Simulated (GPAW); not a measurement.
## S on a P site in ZrCu2P2: the S K absorption edge

Aim: near-edge spectra at the defect, next to it and farther off in S on a P site in ZrCu2P2.

Method: X-ray absorption from dipole matrix elements to empty bands, plane-wave PAW PBE, in GPAW 26.7.0.

## (1) Starting point

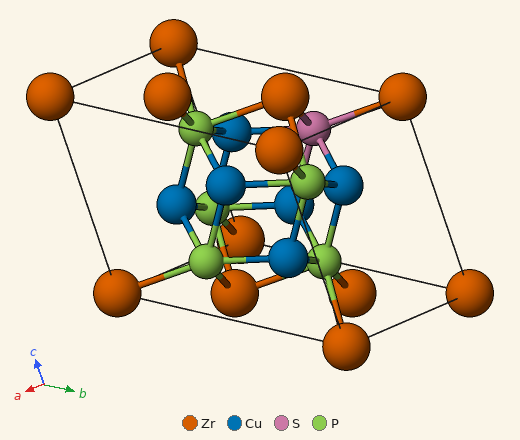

The starting structure, seen slightly off an axis (zirconium orange, copper blue, sulfur pink, phosphorus green). Bonds to atoms that aren't drawn are left out. Some periodic images of atoms are drawn too.

The cell holds 15 atoms: 3 Zr, 6 Cu, 1 S and 5 P. Its edges and angles: a = 6.577 Å, b = 6.577 Å, c = 7.230 Å, α = 117.1°, β = 62.9°, γ = 120.0°. It derives from ZrCu2P2. S on a P site, neutral, in a 15-site supercell of ZrCu2P2.

## (2) Relaxation

The cell was built by hand, so its atoms are relaxed first: near-edge features follow bond lengths closely.

Contents of relax.py:

```python
import numpy as np
from ase import Atoms
from ase.parallel import parprint, paropen
from gpaw import GPAW, PW, FermiDirac, Mixer, MixerDif, setup_paths
from ase.optimize import BFGS

atoms = Atoms('Zr3Cu6SP5',
    cell=[[5.69573091, 3.28843177, 0],
     [0, -6.57686354, 0],
     [1.89857697, 3.28843177, -6.15259226]],
    scaled_positions=[[0, 0, 0],
     [0.3333333, 0.6666667, 0],
     [0.6666667, 0.3333333, 0],
     [0.2129627, 0.453704, 0.3611119],
     [0.546296, 0.1203706, 0.3611119],
     [0.8796294, 0.7870373, 0.3611119],
     [0.453704, 0.8796294, 0.6388881],
     [0.7870373, 0.546296, 0.6388881],
     [0.1203706, 0.2129627, 0.6388881],
     [0.0840578, 0.5826088, 0.7478264],
     [0.4173912, 0.2492755, 0.7478264],
     [0.7507245, 0.9159422, 0.7478264],
     [0.5826088, 0.7507245, 0.2521735],
     [0.9159422, 0.4173912, 0.2521735],
     [0.2492755, 0.0840578, 0.2521735]],
    magmoms=[0.0, 0.0, 0.0, 0.0, 0.0, 0.0, 0.0, 0.0, 0.0, 0.5, 0.0, 0.0, 0.0, 0.0, 0.0],
    pbc=True)
atoms.calc = GPAW(legacy_gpaw=True, mode=PW(400, force_complex_dtype=True), xc='PBE', setups={},
    kpts={'size': (3, 3, 3), 'gamma': True}, occupations=FermiDirac(0.08),
    charge=0, mixer=MixerDif(0.05, 8, 50), maxiter=150,
    convergence={'density': 0.0001, 'eigenstates': 1e-6}, txt='relax.txt')
steps = []
opt = BFGS(atoms, logfile='-')
opt.attach(lambda: steps.append([atoms.get_potential_energy(), float(np.linalg.norm(atoms.get_forces(), axis=1).max())]))
done = opt.run(fmax=0.06, steps=35)
out = dict(done=bool(done), steps=steps, frac=atoms.get_scaled_positions().tolist())
import json
with paropen('out.json', 'w') as f:
    json.dump(out, f)
```

Launch:

```sh
> OMP_NUM_THREADS=1 mpirun -n 4 gpaw python relax.py
```

Numbers of over 12 decimals in the logs are rounded to 6 here.

The log of the run:

```text
Input parameters:
  convergence: {density: 0.0001,
                eigenstates: 1e-06}
  kpts: {gamma: True,
         size: (3, 3, 3)}
  maxiter: 150
  mixer: {backend: pulay,
          beta: 0.05,
          method: difference,
          nmaxold: 8,
          weight: 50}
  mode: {ecut: 400.0,
         force_complex_dtype: True,
         name: pw}
  occupations: {fixmagmom: False,
                name: fermi-dirac,
[...]
13 P    -0.00385   -0.01665   -0.04480
 14 P    -0.01251    0.01163   -0.04481
Step     Time          Energy          fmax
BFGS:    0 22:23:07      -84.043149        0.501191
BFGS:    1 22:23:29      -84.066395        0.427482
BFGS:    2 22:24:04      -84.138709        0.156865
BFGS:    3 22:24:34      -84.147823        0.227832
BFGS:    4 22:24:56      -84.152262        0.221438
BFGS:    5 22:25:19      -84.158393        0.080148
BFGS:    6 22:25:37      -84.159649        0.047954
[key lines of the parts left out:]
Converged after 6 iterations.
Dipole moment: (-1.624036, 0.421382, 2.688519) |e|*Ang
Free energy:    -84.159649
Fermi level: 9.51254
```

The job ended after 3.5 min (4 MPI ranks of AMD EPYC 9R14 (Zen 4), shared host; peak memory 0.57 GiB).

In 6 steps the energy fell by 117 meV (energies extrapolated to zero smearing) and the largest force to 0.048 eV/Å. Atom 3 (Zr; the text counts from 1, the script from 0) is among those that moved most, by 0.07 Å.

## (3) The field without a hole

The ground state comes first: it tells whether the system has a gap, which decides how the excited electron is treated.

Contents of scf.py:

```python
import numpy as np
from ase import Atoms
from ase.parallel import parprint, paropen
from gpaw import GPAW, PW, FermiDirac, Mixer, MixerDif, setup_paths
from gpaw.test import gen
setup_paths.insert(0, '.')
gen('S', name='nch1s', xcname='PBE', corehole=(1, 0, 0), write_xml=True)
from gpaw.mpi import world
world.barrier()

atoms = Atoms('Zr3Cu6SP5',
    cell=[[5.69573091, 3.28843177, 0],
     [0, -6.57686354, 0],
     [1.89857697, 3.28843177, -6.15259226]],
    scaled_positions=[[0.9979289, 0.0114165, 0.0039406],
     [0.3428796, 0.6687373, 0.0039404],
     [0.6552476, 0.3237849, 0.0039422],
     [0.2165394, 0.4501254, 0.3503738],
     [0.546311, 0.1203546, 0.3610586],
     [0.8809613, 0.7857001, 0.357102],
     [0.4635729, 0.8870399, 0.6357444],
     [0.7796294, 0.5456045, 0.6357449],
     [0.1210655, 0.2030987, 0.635745],
     [0.0812438, 0.5854273, 0.7562759],
     [0.4160157, 0.2506534, 0.7519594],
     [0.7491073, 0.9175634, 0.7526871],
     [0.5845614, 0.7502818, 0.2504709],
     [0.9163827, 0.4180853, 0.2504709],
     [0.2485783, 0.0821019, 0.250471]],
    magmoms=[0.0, 0.0, 0.0, 0.0, 0.0, 0.0, 0.0, 0.0, 0.0, 0.5, 0.0, 0.0, 0.0, 0.0, 0.0],
    pbc=True)
atoms.calc = calc = GPAW(legacy_gpaw=True, mode=PW(400, force_complex_dtype=True), xc='PBE', setups={9: 'nch1s'},
    kpts={'size': (3, 3, 3), 'gamma': True}, occupations=FermiDirac(0.05),
    charge=0, mixer=MixerDif(0.05, 8, 50), maxiter=150,
    convergence={'density': 0.0001, 'eigenstates': 1e-6}, txt='scf.txt')
energy = atoms.get_potential_energy() + calc.get_reference_energy()
ef = calc.get_fermi_level()
out = dict(energy=energy, fermi=ef, forces=atoms.get_forces().tolist(), magmoms=atoms.get_magnetic_moments().tolist())
parprint(f'all-electron energy {energy:.4f} eV, Fermi level {ef:.4f} eV')
ev = np.array([[calc.get_eigenvalues(k, s) for k in range(len(calc.get_ibz_k_points()))] for s in range(calc.get_number_of_spins())])
out['homo'], out['lumo'], out['counts'] = ev[ev < ef].max(), ev[ev > ef].min(), sorted(set((ev < ef).sum((0, 2)).tolist()))
out['filled'] = (ev[:, 0] < ef).sum(1).tolist()
import json
with paropen('out.json', 'w') as f:
    json.dump(out, f)
```

Launch:

```sh
> OMP_NUM_THREADS=1 mpirun -n 4 gpaw python scf.py
```

The log of the run:

```text
Input parameters:
  convergence: {density: 0.0001,
                eigenstates: 1e-06}
  kpts: {gamma: True,
         size: (3, 3, 3)}
  maxiter: 150
  mixer: {backend: pulay,
          beta: 0.05,
          method: difference,
          nmaxold: 8,
          weight: 50}
  mode: {ecut: 400.0,
         force_complex_dtype: True,
         name: pw}
  occupations: {fixmagmom: False,
                name: fermi-dirac,
                width: 0.05}
  setups: {9: nch1s}
  xc: PBE

Initialize ...

[... PAW data sets ...]

Reference energy: -621181.613245  # eV

Spin-polarized calculation.
Initial magnetic moment: 0.500000

[... convergence settings ...]
Symmetries present (total): 1
  [... symmetry matrices ...]

27 k-points: 3 x 3 x 3 Monkhorst-Pack grid
14 k-points in the irreducible part of the Brillouin zone
       k-points in crystal coordinates                weights
   0:     0.00000000    0.00000000    0.00000000          1/27
   1:     0.00000000    0.00000000    0.33333333          2/27
   2:     0.00000000    0.33333333   -0.33333333          2/27
   3:     0.00000000    0.33333333    0.00000000          2/27
   4:     0.00000000    0.33333333    0.33333333          2/27
   5:     0.33333333   -0.33333333   -0.33333333          2/27
   6:     0.33333333   -0.33333333    0.00000000          2/27
   7:     0.33333333   -0.33333333    0.33333333          2/27
   8:     0.33333333    0.00000000   -0.33333333          2/27
   9:     0.33333333    0.00000000    0.00000000          2/27
          ...
  13:     0.33333333    0.33333333    0.33333333          2/27

Wave functions: Plane wave expansion
  Cutoff energy: 400.000 eV
  Number of coefficients (min, max): 4173, 4192
  Pulay-stress correction: 0.000000 eV/Ang^3 (de/decut=0.000000)
  Using FFTW library
  Wavefunction extrapolation:
    Improved wavefunction reuse through dual PAW basis

Occupation numbers: Fermi-Dirac:
  width: 0.0500  # eV

Eigensolver
   Davidson(niter=2)

Densities:
  Coarse grid: 32*32*35 grid
  Fine grid: 64*64*70 grid
  Total Charge: 0.000000

Density mixing:
  Method: difference
  Backend: pulay
  Linear mixing parameter: 0.05
  old densities: 8
  Width of damping distribution: 1.1
  Damping of long wavelength oscillations: 50

[... Hamiltonian set-up ...]
Number of atoms: 15
Number of atomic orbitals: 117
Number of bands in calculation: 85
Number of valence electrons: 133
Bands to converge: occupied

... initialized

Initializing position-dependent things.

Density initialized from atomic densities
Creating initial wave functions:
  85 bands from LCAO basis set

                    Zr

             Zr
       Zr P    Cu  P

        Cu  P     Cu
          Cu   P   Cu

        S   Cu    P

Atomic positions and initial magnetic moments

Positions:
   0 Zr     5.691416    3.219495   -0.024245    ( 0.0000,  0.0000,  0.0000)
   1 Zr     1.960431   -3.257700   -0.024244    ( 0.0000,  0.0000,  0.0000)
   2 Zr     3.739599    0.038212   -0.024255    ( 0.0000,  0.0000,  0.0000)
   3 Cu     1.898562   -1.096158   -2.155707    ( 0.0000,  0.0000,  0.0000)
   4 Cu     3.797138    2.192267   -2.221446    ( 0.0000,  0.0000,  0.0000)
   5 Cu     5.695704   -1.096156   -2.197103    ( 0.0000,  0.0000,  0.0000)
   6 Cu     3.847396   -2.218910   -3.911476    ( 0.0000,  0.0000,  0.0000)
[...]
12 P      3.805043   -2.188554   -1.541045    ( 0.0000,  0.0000,  0.0000)
  13 P      5.695008    1.087428   -1.541045    ( 0.0000,  0.0000,  0.0000)
  14 P      1.891374    1.101117   -1.541046    ( 0.0000,  0.0000,  0.0000)

Unit cell:
           periodic     x           y           z      points  spacing
  1. axis:    yes    5.695731    3.288432    0.000000    32     0.1701
  2. axis:    yes    0.000000   -6.576864    0.000000    32     0.1701
  3. axis:    yes    1.898577    3.288432   -6.152592    35     0.1758

  Lengths:   6.576864   6.576864   7.229991
  Angles:  117.054130  62.945870 120.000000

Effective grid spacing dv^(1/3) = 0.1860

iter:   1   -97.985025                   +0.5018
iter:   2   -89.571499   -0.71  -1.17    +0.1860
iter:   3   -85.389651   -0.79  -1.27    -0.0172
iter:   4   -84.640207   -1.25  -1.38    -0.0054
iter:   5   -84.222822   -1.53  -1.50    -0.0001
iter:   6   -85.602476   -1.23  -1.66    +0.0005
iter:   7   -84.439589   -1.80  -1.67    +0.0002
iter:   8   -84.745295   -1.08  -1.97    -0.0000
iter:   9   -84.153201   -2.07  -2.02    -0.0000
iter:  10   -84.128009   -2.81  -2.61    -0.0000
iter:  11   -84.125785c  -3.66  -2.96    -0.0000
iter:  12   -84.127813c  -3.60  -3.08    -0.0000
iter:  13   -84.125754c  -4.08  -3.21    -0.0000
iter:  14   -84.125083c  -4.77  -3.41    -0.0000
iter:  15   -84.124860c  -5.52  -3.50    -0.0000
iter:  16   -84.124920c  -5.66  -3.61    -0.0000
iter:  17   -84.124692c  -4.97  -3.82    -0.0000
iter:  18   -84.124693c  -6.24c -4.16c   -0.0000

Converged after 18 iterations.

Dipole moment: (-1.623195, 0.422152, 2.684991) |e|*Ang

Total magnetic moment: (0.000000, 0.000000, -0.000000)
Local magnetic moments:
   0 Zr ( 0.000000,  0.000000, -0.000000)
   1 Zr ( 0.000000,  0.000000, -0.000000)
   2 Zr ( 0.000000,  0.000000, -0.000000)
   3 Cu ( 0.000000,  0.000000, -0.000000)
   4 Cu ( 0.000000,  0.000000, -0.000000)
   5 Cu ( 0.000000,  0.000000, -0.000000)
   6 Cu ( 0.000000,  0.000000, -0.000000)
   7 Cu ( 0.000000,  0.000000, -0.000000)
   8 Cu ( 0.000000,  0.000000, -0.000000)
   9 S  ( 0.000000,  0.000000,  0.000000)
  10 P  ( 0.000000,  0.000000,  0.000000)
  11 P  ( 0.000000,  0.000000, -0.000000)
  12 P  ( 0.000000,  0.000000,  0.000000)
  13 P  ( 0.000000,  0.000000,  0.000000)
  14 P  ( 0.000000,  0.000000,  0.000000)

Energy contributions relative to reference atoms: (reference = -621181.613245)

Kinetic:         -4.147251
Potential:       -7.803939
External:        +0.000000
XC:             -74.180914
Entropy (-ST):   -0.026130
Local:           +2.020477
SIC:             +0.000000
--------------------------
Free energy:    -84.137758
Extrapolated:   -84.124693

Spin contamination: 0.000001 electrons
Showing only first 2 kpts
                      Up                     Down
 Kpt  Band  Eigenvalues  Occupancy  Eigenvalues  Occupancy
  0    64      9.41684    0.93180      9.41684    0.93180
  0    65      9.52682    0.60233      9.52682    0.60233
  0    66      9.52686    0.60211      9.52686    0.60211
  0    67      9.63126    0.15794      9.63126    0.15794

  1    64      9.14371    0.99969      9.14371    0.99969
  1    65      9.15345    0.99962      9.15345    0.99962
  1    66      9.71663    0.03290      9.71662    0.03290
  1    67      9.71974    0.03097      9.71974    0.03097

Fermi level: 9.54758

No gap
No difference between direct/indirect transitions

Forces in eV/Ang:
  0 Zr   -0.00309    0.01234   -0.00595
  1 Zr   -0.00917   -0.00885   -0.00592
  2 Zr    0.01222   -0.00350   -0.00596
  3 Cu   -0.00004    0.00000   -0.00192
  4 Cu   -0.00003   -0.00002   -0.04540
  5 Cu   -0.00003   -0.00001    0.01365
  6 Cu    0.00273    0.00008    0.02824
[...]
12 P     0.01143    0.00148   -0.04148
 13 P    -0.00444   -0.01072   -0.04148
 14 P    -0.00708    0.00917   -0.04149
Scalar-relativistic atomic PBE calculation for S (Sulfur, Z=16)
Core hole in 1s state (1s occupation: 2.0)
450 radial gridpoints.
|------------------------------------------------|
|------------------------------------------------|
[... the atom generator's iteration count ...]

Energy contributions:
-------------------------
Kinetic:     +400.475044
XC:           -25.464799
Potential:   -774.020431
-------------------------
Total:       -399.010186

state      eigenvalue         ekin         rmax
-----------------------------------------------
1s^2.0 :   -88.400017   122.217219        0.063
2s^2.0 :    -7.779192    18.562705        0.388
2p^6.0 :    -5.751522    17.633089        0.326
3s^2.0 :    -0.634076     2.729428        1.412
3p^4.0 :    -0.257545     1.914451        1.605
-----------------------------------------------
(units: Bohr and Hartree)

Generating PAW setup
Kinetic energy of the core from tauc = 388.453022
Cutoffs:
rc(s)=1.840
rc(p)=1.850
rc(d)=1.700
rc(vbar)=1.720
rc(comp)=1.430
rc(nct)=1.850

Kinetic energy of the core states: 387.358382
Charge: 0.0
Core electrons: 10.0
Valence electrons: 6.0
Pseudo-core charge: 0.058697
Shape function alpha=4.890
Pseudo-electron charge 6.443685
state    eigenvalue         norm
--------------------------------
3s(2) :    -0.634076     1.192540
*s    :     0.365924
3p(4) :    -0.257545     0.999977
*p    :     0.742455
*d    :     0.000000
--------------------------------

Diagonalizing with gridspacing h=0.050

state   all-electron     PAW
-------------------------------
3s:      -0.634076    -0.634693
3p:      -0.257545    -0.257957
*d:                    0.042231
*f:                    0.074234
-------------------------------
all-electron energy -621265.7379 eV, Fermi level 9.5476 eV
```

It took 61 s on 4 MPI ranks; peak memory 0.54 GiB; 4 min of CPU time.

The mesh shows no gap, so the system is treated as a metal and the core electron is put at the Fermi level (neutral cell).

## (4) Reference energy of the cell

The photon energy needs a difference of total energies, so the cell and mesh of the coming hole run are first run without a hole.

Edit scf.py of step 3 so:

```diff
@@ -32,3 +32,3 @@
 atoms.calc = calc = GPAW(legacy_gpaw=True, mode=PW(400, force_complex_dtype=True), xc='PBE', setups={9: 'nch1s'},
-    kpts={'size': (3, 3, 3), 'gamma': True}, occupations=FermiDirac(0.05),
+    kpts={'size': (3, 3, 3), 'gamma': True}, occupations=FermiDirac(0.1),
     charge=0, mixer=MixerDif(0.05, 8, 50), maxiter=150,
```

The log of the run:

```text
Input parameters:
  convergence: {density: 0.0001,
                eigenstates: 1e-06}
  kpts: {gamma: True,
         size: (3, 3, 3)}
  maxiter: 150
  mixer: {backend: pulay,
          beta: 0.05,
          method: difference,
          nmaxold: 8,
          weight: 50}
  mode: {ecut: 400.0,
         force_complex_dtype: True,
         name: pw}
  occupations: {fixmagmom: False,
                name: fermi-dirac,
[...]
3s(2) :    -0.634076     1.192540
*s    :     0.365924
3p(4) :    -0.257545     0.999977
*p    :     0.742455
*d    :     0.000000
--------------------------------

Diagonalizing with gridspacing h=0.050

state   all-electron     PAW
-------------------------------
3s:      -0.634076    -0.634693
3p:      -0.257545    -0.257957
*d:                    0.042231
*f:                    0.074234
-------------------------------
all-electron energy -621265.7326 eV, Fermi level 9.4947 eV
[key lines of the parts left out:]
Converged after 17 iterations.
Dipole moment: (-1.624523, 0.421377, 2.688308) |e|*Ang
Free energy:    -84.180979
Fermi level: 9.49474
```

Elapsed: 57 s, on 4 MPI ranks; peak memory 0.54 GiB; 3.8 min of CPU time.

Reference energy: -621265.733 eV with the cores included.

(Part 1 of 3 ends here.)

[Banner, clock and machine lines of the logs are left out without a mark of their own.]

[Logs are printed without paths, hosts, clocks, repeated set-up lines and the standing remarks that a program may print on its own settings, such as how far it seeks lower states.]

[Hosts, paths, dates, database ids (printed as entryN), source tags and the programs' standing remarks are cut or masked in the printed files.]

[Lists of maxima count a maximum above −3 eV only where it reaches 4 % of the highest in the window and stands out from its surroundings by 2 % of it (1.5 % where it reaches 55 %); shoulders and weaker maxima are passed over, and of the rest the first, up to two pre-edge ones and the few strongest are named.]
